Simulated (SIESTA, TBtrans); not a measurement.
# point contact of two Au(111) tips, apexes (Au and Au) 2.8 Å apart as built, 3 x 3 cell: electron transport, first of a series, part 3 of 4

The experiment to be met: in break junctions of the monovalent metals, Au among them, the last plateau before tunnelling lies close to 1 G0 and is taken as a one-atom contact (Quantum properties of atomic-sized conductors (review, 2002), arXiv cond-mat/0208239). How does the conductance change along a series of junctions, the first being point contact of two Au(111) tips, apexes (Au and Au) 2.8 Å apart as built, 3 x 3 cell? The current runs along the third cell vector; the first and last atoms are layers of the leads.

SIESTA 5.4.2 and TBtrans 5.4.2; PBEsol, numerical atomic orbitals (SZP), PseudoDojo norm-conserving files converted to PSML; Green functions with half-infinite leads (the session's first sound run).

So far, transmission at the Fermi level: step 4 (transmission at zero bias, case apex distance 2.8 Å) 0.943; step 6 (another cell, case apex distance 2.95 Å) 0.939; step 8 (another cell, case apex distance 3.35 Å) 0.838.

## Step 9: Self-consistent junction, 0 V, case apex distance 3.85 Å

This step: PBEsol, numerical atomic orbitals (SZP), PseudoDojo norm-conserving files converted to PSML; periodic run of the junction (SIESTA 5.4.2).

Changed here: apex distance 3.85 Å.

File DEV.fdf:

```
SystemLabel DEV
NumberOfAtoms 71
NumberOfSpecies 1
%block ChemicalSpeciesLabel
  1 79 Au
%endblock ChemicalSpeciesLabel
LatticeConstant 1.0 Ang
%block LatticeVectors
  8.845906 0.000000 0.000000
  4.422953 7.660779 0.000000
  0.000000 0.000000 27.684751
%endblock LatticeVectors
AtomicCoordinatesFormat Ang
%block AtomicCoordinatesAndAtomicSpecies
  0.000000 0.000000 1.203775 1
  1.474318 2.553593 1.203775 1
  2.948635 5.107186 1.203775 1
  2.948635 0.000000 1.203775 1
  4.422953 2.553593 1.203775 1
  5.897271 5.107186 1.203775 1
  5.897271 0.000000 1.203775 1
  7.371588 2.553593 1.203775 1
  8.845906 5.107186 1.203775 1
  1.474318 0.851198 3.611326 1
  2.948635 3.404791 3.611326 1
  4.422953 5.958384 3.611326 1
  4.422953 0.851198 3.611326 1
  5.897271 3.404791 3.611326 1
  7.371588 5.958384 3.611326 1
  7.371588 0.851198 3.611326 1
  8.845906 3.404791 3.611326 1
  10.320223 5.958384 3.611326 1
  2.948635 1.702395 6.018877 1
  4.422953 4.255988 6.018877 1
  5.897271 6.809581 6.018877 1
  5.897271 1.702395 6.018877 1
  7.371588 4.255988 6.018877 1
  8.845906 6.809581 6.018877 1
  8.845906 1.702395 6.018877 1
  10.320223 4.255988 6.018877 1
  11.794541 6.809581 6.018877 1
  5.897271 5.107186 8.426427 1
  4.422953 2.553593 8.426427 1
  7.371588 2.553593 8.426427 1
  5.897271 3.404791 10.713600 1
  5.897271 3.404791 14.563600 1
  5.897271 5.107186 16.850773 1
  4.422953 2.553593 16.850773 1
  7.371588 2.553593 16.850773 1
  2.948635 1.702395 19.258324 1
  4.422953 4.255988 19.258324 1
  5.897271 6.809581 19.258324 1
  5.897271 1.702395 19.258324 1
  7.371588 4.255988 19.258324 1
  8.845906 6.809581 19.258324 1
  8.845906 1.702395 19.258324 1
  10.320223 4.255988 19.258324 1
  11.794541 6.809581 19.258324 1
  0.000000 0.000000 21.665875 1
  1.474318 2.553593 21.665875 1
  2.948635 5.107186 21.665875 1
  2.948635 0.000000 21.665875 1
  4.422953 2.553593 21.665875 1
  5.897271 5.107186 21.665875 1
  5.897271 0.000000 21.665875 1
  7.371588 2.553593 21.665875 1
  8.845906 5.107186 21.665875 1
  1.474318 0.851198 24.073425 1
  2.948635 3.404791 24.073425 1
  4.422953 5.958384 24.073425 1
  4.422953 0.851198 24.073425 1
  5.897271 3.404791 24.073425 1
  7.371588 5.958384 24.073425 1
  7.371588 0.851198 24.073425 1
  8.845906 3.404791 24.073425 1
  10.320223 5.958384 24.073425 1
  2.948635 1.702395 26.480976 1
  4.422953 4.255988 26.480976 1
  5.897271 6.809581 26.480976 1
  5.897271 1.702395 26.480976 1
  7.371588 4.255988 26.480976 1
  8.845906 6.809581 26.480976 1
  8.845906 1.702395 26.480976 1
  10.320223 4.255988 26.480976 1
  11.794541 6.809581 26.480976 1
%endblock AtomicCoordinatesAndAtomicSpecies
XC.Functional GGA
XC.Authors PBEsol
PAO.BasisSize SZP
PAO.EnergyShift 0.01 Ry
PAO.SplitNorm 0.15
Mesh.Cutoff 300 Ry
ElectronicTemperature 300 K
Spin non-polarized
MaxSCFIterations 200
SCF.MustConverge true
SCF.DM.Tolerance 0.0001
SCF.H.Tolerance 0.001 eV
SCF.Mixer.Method Pulay
SCF.Mixer.Weight 0.05
SCF.Mixer.History 10
WriteMullikenPop 1
%block kgrid.MonkhorstPack
  4 0 0 0.0
  0 4 0 0.0
  0 0 2 0.0
%endblock kgrid.MonkhorstPack
%block TS.Elecs
  Left
  Right
%endblock TS.Elecs
%block TS.Elec.Left
  HS ELEC.TSHS
  chemical-potential Left
  semi-inf-direction -A3
  electrode-position 1
  bulk false
  Eta 0.0001 eV
  Out-of-core true
  tbt.Out-of-core false
%endblock TS.Elec.Left
%block TS.Elec.Right
  HS ELEC.TSHS
  chemical-potential Right
  semi-inf-direction +A3
  electrode-position end -1
  bulk false
  Eta 0.0001 eV
  Out-of-core true
  tbt.Out-of-core false
%endblock TS.Elec.Right
%block TS.ChemPots
  Left
  Right
%endblock TS.ChemPots
%block TS.ChemPot.Left
  mu V/2
  contour.eq
    begin
      C-Left
      T-Left
    end
%endblock TS.ChemPot.Left
%block TS.Contour.C-Left
  part circle
  from -130.0 eV + V/2 to -10 kT + V/2
  points 40
  method g-legendre
%endblock TS.Contour.C-Left
%block TS.Contour.T-Left
  part tail
  from prev to inf
  points 10
  method g-fermi
%endblock TS.Contour.T-Left
%block TS.ChemPot.Right
  mu -V/2
  contour.eq
    begin
      C-Right
      T-Right
    end
%endblock TS.ChemPot.Right
%block TS.Contour.C-Right
  part circle
  from -130.0 eV - V/2 to -10 kT - V/2
  points 40
  method g-legendre
%endblock TS.Contour.C-Right
%block TS.Contour.T-Right
  part tail
  from prev to inf
  points 10
  method g-fermi
%endblock TS.Contour.T-Right
TS.Elecs.Neglect.Principal true
TS.Contours.Eq.Pole 2.5 eV
%block TS.Contours.nEq
  neq
%endblock TS.Contours.nEq
%block TS.Contour.nEq.neq
  part line
  from -|V|/2 - 5 kT to |V|/2 + 5 kT
  delta 0.02 eV
  method mid-rule
%endblock TS.Contour.nEq.neq
SaveElectrostaticPotential true
DM.UseSaveDM true
SolutionMethod diagon
TS.HS.Save true
```

Started as:

```bash
$ OMP_NUM_THREADS=1 mpirun -n 4 siesta DEV.fdf > s3.scf0.out
```

The program printed:

```text
[...]
initatomlists: Number of atoms, orbitals, and projectors:     71   923  1775
siesta: k-grid: Number of k-points = 23
Attempting to read DM from file... Failed...
InitMesh: MESH = 80 x 80 x 300 = 1920000
[...]
iscf     Eharris(eV)        E_KS(eV)     FreeEng(eV)     dDmax    Ef(eV) dHmax(eV)
[...]
scf:   19  -284669.021339  -284669.021351  -284669.070321  0.000044 -2.308997  0.003941
   scf:   20  -284669.021289  -284669.021321  -284669.070335  0.000055 -2.309580  0.001831
   scf:   21  -284669.021312  -284669.021317  -284669.070336  0.000018 -2.309716  0.001511
   scf:   22  -284669.021310  -284669.021314  -284669.070339  0.000029 -2.310093  0.000661
[...]
SCF Convergence by DM+H criterion
max |DM_out - DM_in|         :     0.0000290208
max |H_out - H_in|      (eV) :     0.0006607660
SCF cycle converged after 22 iterations
siesta:         Total = -284669.021314
siesta:         Fermi =      -2.310093
dhscf: Vacuum level (max, mean) =    1.531866    1.081833 eV
Job completed
```

The job ended after 9.6 min (4 MPI ranks of Arm Neoverse V1, shared host; peak memory 1.2 GiB).

The largest force on an atom between the electrode layers is 2.6 eV/Å, so this geometry lies well off its minimum at this level.

## Step 10: Transmission at zero bias, case apex distance 3.85 Å

This step: PBEsol, numerical atomic orbitals (SZP), PseudoDojo norm-conserving files converted to PSML; Hamiltonian of the periodic cell between leads' self-energies (TBtrans 5.4.2).

File TBT.fdf:

```
TS.Voltage 0 eV
TBT.HS DEV.TSHS
%block TBT.k
  4 0 0 0.0
  0 4 0 0.0
  0 0 1 0.0
%endblock TBT.k
%block TBT.Contour.line
  from -1.02 eV to 1.02 eV
  delta 0.04 eV
  method mid-rule
%endblock TBT.Contour.line
TBT.T.Bulk true
TBT.DOS.Gf true
TBT.T.Eig 3
TBT.Elecs.Eta 0.0001 eV
%include DEV.fdf
```

Started as:

```bash
$ OMP_NUM_THREADS=1 mpirun -n 4 tbtrans TBT.fdf > s3.tbt0.out
```

The program printed:

```text
[set-up: chosen lines alone; mixer, timer, moment and ruler lines and repeats of a warning are left out throughout]
                           *  WELCOME TO TBtrans  *
reinit: Reading from file TBT.fdf
reinit: System Label: DEV
tbt: Number of transport k-points = 10
tbt: Electronic temperature (reference)             =  300.0000 K
tbt: No applied bias
tbt:           >> Electrodes <<
tbt: >> Left
tbt:   Chemical shift                               =    0.000000 eV
tbt:   Electronic temperature                       =  300.000000 K
[...]
tbt:   Electronic temperature                       =  300.000000 K
tbt:   Electrode self-energy imaginary Eta          =  0.1000E-03 eV
ts:              >> TBtrans contour <<
 Left principal cell is perfect!
 Right principal cell is perfect!
Region (17): [A]-device
  [ 28 -- 44 ]
  [ 1 -- 27 ]
  [ 28 -- 31 ]
  [ 45 -- 71 ]
  [ 33 -- 44 ]
Region (3): [TRI] device region
tbt: [memory] sum of electrode and sparse: 26.654 MB
tbt: Estimated file size of DEV.TBT.nc: 1.818 MB
[...]
Currents (ensure entire Fermi function window):
Left -> Right, V [V] / I [A]:  0.00000     V /  0.00000     A
Left -> Right, V [V] / P [W]:  0.00000     V /  0.00000     W
```

Wall time 9.5 min (4 MPI ranks); peak memory 0.39 GiB.

One spin. Table of transmission by energy, zero at the Fermi level:

| energy (eV) | transmission |
| --- | --- |
| -1.000 | 0.168 |
| -0.800 | 0.219 |
| -0.600 | 0.277 |
| -0.400 | 0.328 |
| -0.200 | 0.425 |
| 0.000 | 0.542 |
| 0.120 | 0.648 |
| 0.200 | 0.369 |
| 0.400 | 0.409 |
| 0.600 | 0.460 |
| 0.800 | 0.511 |
| 1.000 | 0.568 |

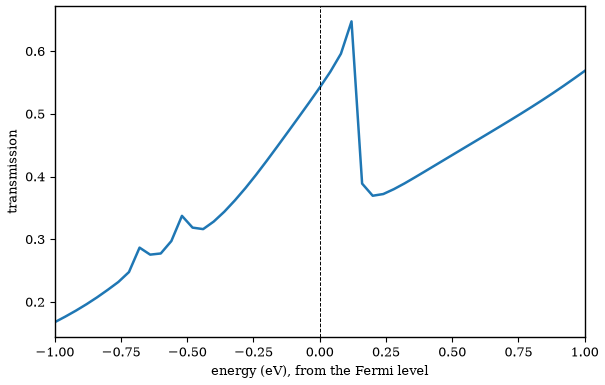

Transmission against energy.

The conductance is 0.542 G0, 0.58 times that of the case apex distance 2.8 Å. At the Fermi level one eigenchannel carries it, with T = 0.54 (means over the transverse mesh). By hand: Mott's formula S = −(π²k²T/3e) d ln T/dE has the factor 7.33 µV/K × eV at 300 K; T(−0.05 eV) = 0.5121 and T(+0.05 eV) = 0.5744 give a slope of 1.15 per eV and S ≈ -8.41 µV/K, against -7.38 from the full integral.

## Step 11: The junction at zero bias, case apex distance 4.45 Å

This step: PBEsol, numerical atomic orbitals (SZP), PseudoDojo norm-conserving files converted to PSML; periodic run of the junction (SIESTA 5.4.2).

Changed here: apex distance 4.45 Å.

DEV.fdf, as its differences from that of step 9:

```diff
@@ -10,3 +10,3 @@
   4.422953 7.660779 0.000000
-  0.000000 0.000000 27.684751
+  0.000000 0.000000 28.284751
 %endblock LatticeVectors
@@ -45,42 +45,42 @@
   5.897271 3.404791 10.713600 1
-  5.897271 3.404791 14.563600 1
-  5.897271 5.107186 16.850773 1
-  4.422953 2.553593 16.850773 1
-  7.371588 2.553593 16.850773 1
-  2.948635 1.702395 19.258324 1
-  4.422953 4.255988 19.258324 1
-  5.897271 6.809581 19.258324 1
-  5.897271 1.702395 19.258324 1
-  7.371588 4.255988 19.258324 1
-  8.845906 6.809581 19.258324 1
-  8.845906 1.702395 19.258324 1
-  10.320223 4.255988 19.258324 1
-  11.794541 6.809581 19.258324 1
-  0.000000 0.000000 21.665875 1
-  1.474318 2.553593 21.665875 1
-  2.948635 5.107186 21.665875 1
-  2.948635 0.000000 21.665875 1
-  4.422953 2.553593 21.665875 1
-  5.897271 5.107186 21.665875 1
-  5.897271 0.000000 21.665875 1
-  7.371588 2.553593 21.665875 1
-  8.845906 5.107186 21.665875 1
-  1.474318 0.851198 24.073425 1
-  2.948635 3.404791 24.073425 1
-  4.422953 5.958384 24.073425 1
-  4.422953 0.851198 24.073425 1
-  5.897271 3.404791 24.073425 1
-  7.371588 5.958384 24.073425 1
-  7.371588 0.851198 24.073425 1
-  8.845906 3.404791 24.073425 1
-  10.320223 5.958384 24.073425 1
-  2.948635 1.702395 26.480976 1
-  4.422953 4.255988 26.480976 1
-  5.897271 6.809581 26.480976 1
-  5.897271 1.702395 26.480976 1
-  7.371588 4.255988 26.480976 1
-  8.845906 6.809581 26.480976 1
-  8.845906 1.702395 26.480976 1
-  10.320223 4.255988 26.480976 1
-  11.794541 6.809581 26.480976 1
+  5.897271 3.404791 15.163600 1
+  5.897271 5.107186 17.450773 1
+  4.422953 2.553593 17.450773 1
+  7.371588 2.553593 17.450773 1
+  2.948635 1.702395 19.858324 1
+  4.422953 4.255988 19.858324 1
+  5.897271 6.809581 19.858324 1
+  5.897271 1.702395 19.858324 1
+  7.371588 4.255988 19.858324 1
+  8.845906 6.809581 19.858324 1
+  8.845906 1.702395 19.858324 1
+  10.320223 4.255988 19.858324 1
+  11.794541 6.809581 19.858324 1
+  0.000000 0.000000 22.265875 1
+  1.474318 2.553593 22.265875 1
+  2.948635 5.107186 22.265875 1
+  2.948635 0.000000 22.265875 1
+  4.422953 2.553593 22.265875 1
+  5.897271 5.107186 22.265875 1
+  5.897271 0.000000 22.265875 1
+  7.371588 2.553593 22.265875 1
+  8.845906 5.107186 22.265875 1
+  1.474318 0.851198 24.673425 1
+  2.948635 3.404791 24.673425 1
+  4.422953 5.958384 24.673425 1
+  4.422953 0.851198 24.673425 1
+  5.897271 3.404791 24.673425 1
+  7.371588 5.958384 24.673425 1
+  7.371588 0.851198 24.673425 1
+  8.845906 3.404791 24.673425 1
+  10.320223 5.958384 24.673425 1
+  2.948635 1.702395 27.080976 1
+  4.422953 4.255988 27.080976 1
+  5.897271 6.809581 27.080976 1
+  5.897271 1.702395 27.080976 1
+  7.371588 4.255988 27.080976 1
+  8.845906 6.809581 27.080976 1
+  8.845906 1.702395 27.080976 1
+  10.320223 4.255988 27.080976 1
+  11.794541 6.809581 27.080976 1
 %endblock AtomicCoordinatesAndAtomicSpecies
```

Started as:

```bash
$ OMP_NUM_THREADS=1 mpirun -n 4 siesta DEV.fdf > s4.scf0.out
```

The program printed:

```text
[...]
initatomlists: Number of atoms, orbitals, and projectors:     71   923  1775
siesta: k-grid: Number of k-points = 23
Attempting to read DM from file... Failed...
InitMesh: MESH = 80 x 80 x 300 = 1920000
[...]
iscf     Eharris(eV)        E_KS(eV)     FreeEng(eV)     dDmax    Ef(eV) dHmax(eV)
[...]
scf:   19  -284668.728236  -284668.728296  -284668.777934  0.000080 -2.291723  0.002469
   scf:   20  -284668.728267  -284668.728282  -284668.777937  0.000018 -2.291925  0.001495
   scf:   21  -284668.728267  -284668.728275  -284668.777939  0.000015 -2.292019  0.001110
   scf:   22  -284668.728258  -284668.728267  -284668.777940  0.000015 -2.292139  0.000871
[...]
SCF Convergence by DM+H criterion
max |DM_out - DM_in|         :     0.0000145805
max |H_out - H_in|      (eV) :     0.0008705348
SCF cycle converged after 22 iterations
siesta:         Total = -284668.728267
siesta:         Fermi =      -2.292139
dhscf: Vacuum level (max, mean) =    1.519146    0.954258 eV
Job completed
```

Wall time 9.6 min (4 MPI ranks); peak memory 1.3 GiB.

The largest force on an atom between the electrode layers is 3.2 eV/Å, so this geometry lies far from its minimum at this level.

## Step 12: Transmission at zero bias, case apex distance 4.45 Å

This step: PBEsol, numerical atomic orbitals (SZP), PseudoDojo norm-conserving files converted to PSML; Hamiltonian of the periodic cell between leads' self-energies (TBtrans 5.4.2).

TBT.fdf is that of step 10.

Started as:

```bash
$ OMP_NUM_THREADS=1 mpirun -n 4 tbtrans TBT.fdf > s4.tbt0.out
```

The program printed:

```text
[set-up: chosen lines alone; mixer, timer, moment and ruler lines and repeats of a warning are left out throughout]
                           *  WELCOME TO TBtrans  *
reinit: Reading from file TBT.fdf
reinit: System Label: DEV
tbt: Number of transport k-points = 10
tbt: Electronic temperature (reference)             =  300.0000 K
tbt: No applied bias
tbt:           >> Electrodes <<
tbt: >> Left
tbt:   Chemical shift                               =    0.000000 eV
tbt:   Electronic temperature                       =  300.000000 K
[...]
tbt:   Electronic temperature                       =  300.000000 K
tbt:   Electrode self-energy imaginary Eta          =  0.1000E-03 eV
ts:              >> TBtrans contour <<
 Left principal cell is perfect!
 Right principal cell is perfect!
Region (17): [A]-device
  [ 28 -- 44 ]
  [ 1 -- 27 ]
  [ 28 -- 31 ]
  [ 45 -- 71 ]
  [ 33 -- 44 ]
Region (4): [TRI] device region
tbt: [memory] sum of electrode and sparse: 26.635 MB
tbt: Estimated file size of DEV.TBT.nc: 1.818 MB
[...]
Currents (ensure entire Fermi function window):
Left -> Right, V [V] / I [A]:  0.00000     V /  0.00000     A
Left -> Right, V [V] / P [W]:  0.00000     V /  0.00000     W
```

Wall time 9.5 min (4 MPI ranks); peak memory 0.39 GiB.

One spin. Transmission against energy, zero at the Fermi level:

| energy (eV) | transmission |
| --- | --- |
| -1.000 | 0.0407 |
| -0.840 | 0.0515 |
| -0.680 | 0.0859 |
| -0.600 | 0.125 |
| -0.520 | 0.0821 |
| -0.400 | 0.0885 |
| -0.240 | 0.115 |
| -0.080 | 0.151 |
| 0.000 | 0.172 |
| 0.080 | 0.196 |
| 0.120 | 0.207 |
| 0.240 | 0.114 |
| 0.400 | 0.133 |
| 0.520 | 0.148 |
| 0.680 | 0.167 |
| 0.840 | 0.182 |
| 1.000 | 0.191 |

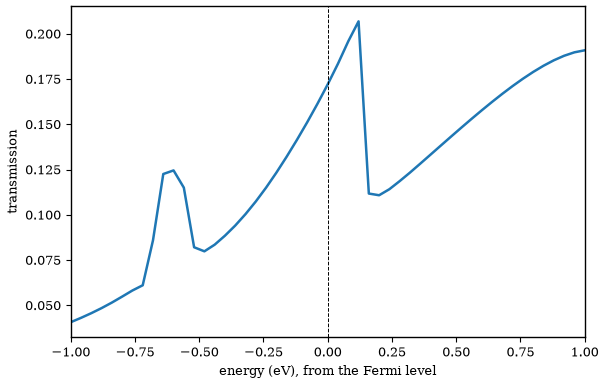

Transmission, plotted against energy.

The conductance is 0.172 G0, 0.18 times that of the case apex distance 2.8 Å. At the Fermi level one eigenchannel carries it, with T = 0.17 (means over the transverse mesh). The thermopower is negative, since T(E) rises through the Fermi level.

## Step 13: Self-consistent junction, 0 V, case apex distance 5.15 Å

This step: PBEsol, numerical atomic orbitals (SZP), PseudoDojo norm-conserving files converted to PSML; periodic run of the junction (SIESTA 5.4.2).

Changed here: apex distance 5.15 Å.

DEV.fdf, as its differences from that of step 11:

```diff
@@ -10,3 +10,3 @@
   4.422953 7.660779 0.000000
-  0.000000 0.000000 28.284751
+  0.000000 0.000000 28.984751
 %endblock LatticeVectors
@@ -45,42 +45,42 @@
   5.897271 3.404791 10.713600 1
-  5.897271 3.404791 15.163600 1
-  5.897271 5.107186 17.450773 1
-  4.422953 2.553593 17.450773 1
-  7.371588 2.553593 17.450773 1
-  2.948635 1.702395 19.858324 1
-  4.422953 4.255988 19.858324 1
-  5.897271 6.809581 19.858324 1
-  5.897271 1.702395 19.858324 1
-  7.371588 4.255988 19.858324 1
-  8.845906 6.809581 19.858324 1
-  8.845906 1.702395 19.858324 1
-  10.320223 4.255988 19.858324 1
-  11.794541 6.809581 19.858324 1
-  0.000000 0.000000 22.265875 1
-  1.474318 2.553593 22.265875 1
-  2.948635 5.107186 22.265875 1
-  2.948635 0.000000 22.265875 1
-  4.422953 2.553593 22.265875 1
-  5.897271 5.107186 22.265875 1
-  5.897271 0.000000 22.265875 1
-  7.371588 2.553593 22.265875 1
-  8.845906 5.107186 22.265875 1
-  1.474318 0.851198 24.673425 1
-  2.948635 3.404791 24.673425 1
-  4.422953 5.958384 24.673425 1
-  4.422953 0.851198 24.673425 1
-  5.897271 3.404791 24.673425 1
-  7.371588 5.958384 24.673425 1
-  7.371588 0.851198 24.673425 1
-  8.845906 3.404791 24.673425 1
-  10.320223 5.958384 24.673425 1
-  2.948635 1.702395 27.080976 1
-  4.422953 4.255988 27.080976 1
-  5.897271 6.809581 27.080976 1
-  5.897271 1.702395 27.080976 1
-  7.371588 4.255988 27.080976 1
-  8.845906 6.809581 27.080976 1
-  8.845906 1.702395 27.080976 1
-  10.320223 4.255988 27.080976 1
-  11.794541 6.809581 27.080976 1
+  5.897271 3.404791 15.863600 1
+  5.897271 5.107186 18.150773 1
+  4.422953 2.553593 18.150773 1
+  7.371588 2.553593 18.150773 1
+  2.948635 1.702395 20.558324 1
+  4.422953 4.255988 20.558324 1
+  5.897271 6.809581 20.558324 1
+  5.897271 1.702395 20.558324 1
+  7.371588 4.255988 20.558324 1
+  8.845906 6.809581 20.558324 1
+  8.845906 1.702395 20.558324 1
+  10.320223 4.255988 20.558324 1
+  11.794541 6.809581 20.558324 1
+  0.000000 0.000000 22.965875 1
+  1.474318 2.553593 22.965875 1
+  2.948635 5.107186 22.965875 1
+  2.948635 0.000000 22.965875 1
+  4.422953 2.553593 22.965875 1
+  5.897271 5.107186 22.965875 1
+  5.897271 0.000000 22.965875 1
+  7.371588 2.553593 22.965875 1
+  8.845906 5.107186 22.965875 1
+  1.474318 0.851198 25.373425 1
+  2.948635 3.404791 25.373425 1
+  4.422953 5.958384 25.373425 1
+  4.422953 0.851198 25.373425 1
+  5.897271 3.404791 25.373425 1
+  7.371588 5.958384 25.373425 1
+  7.371588 0.851198 25.373425 1
+  8.845906 3.404791 25.373425 1
+  10.320223 5.958384 25.373425 1
+  2.948635 1.702395 27.780976 1
+  4.422953 4.255988 27.780976 1
+  5.897271 6.809581 27.780976 1
+  5.897271 1.702395 27.780976 1
+  7.371588 4.255988 27.780976 1
+  8.845906 6.809581 27.780976 1
+  8.845906 1.702395 27.780976 1
+  10.320223 4.255988 27.780976 1
+  11.794541 6.809581 27.780976 1
 %endblock AtomicCoordinatesAndAtomicSpecies
```

Started as:

```bash
$ OMP_NUM_THREADS=1 mpirun -n 4 siesta DEV.fdf > s5.scf0.out
```

The program printed:

```text
[...]
initatomlists: Number of atoms, orbitals, and projectors:     71   923  1775
siesta: k-grid: Number of k-points = 23
Attempting to read DM from file... Failed...
InitMesh: MESH = 80 x 80 x 320 = 2048000
[...]
iscf     Eharris(eV)        E_KS(eV)     FreeEng(eV)     dDmax    Ef(eV) dHmax(eV)
[...]
scf:   18  -284668.633533  -284668.633580  -284668.684744  0.000064 -2.288500  0.007876
   scf:   19  -284668.633366  -284668.633476  -284668.684774  0.000085 -2.289371  0.002815
   scf:   20  -284668.633444  -284668.633460  -284668.684776  0.000032 -2.289747  0.001264
   scf:   21  -284668.633451  -284668.633455  -284668.684777  0.000007 -2.289849  0.000999
[...]
SCF Convergence by DM+H criterion
max |DM_out - DM_in|         :     0.0000074155
max |H_out - H_in|      (eV) :     0.0009990237
SCF cycle converged after 21 iterations
siesta:         Total = -284668.633455
siesta:         Fermi =      -2.289849
dhscf: Vacuum level (max, mean) =    1.496855    0.860161 eV
Job completed
```

Wall time 9.3 min (4 MPI ranks); peak memory 1.3 GiB.

The largest force on an atom between the electrode layers is 3.4 eV/Å, so this geometry lies far from its minimum at this level.

(Continued in part 4 of 4.)

[Logs are printed without paths, hosts, clocks, repeated set-up lines and the standing remarks that a program may print on its own settings, such as how far it seeks lower states.]

[Hosts, paths, dates, database ids (printed as entryN), source tags and the programs' standing remarks are cut or masked in the printed files.]

[The hand estimate by Mott's formula is printed only where it lies within 25 % of the full integral.]
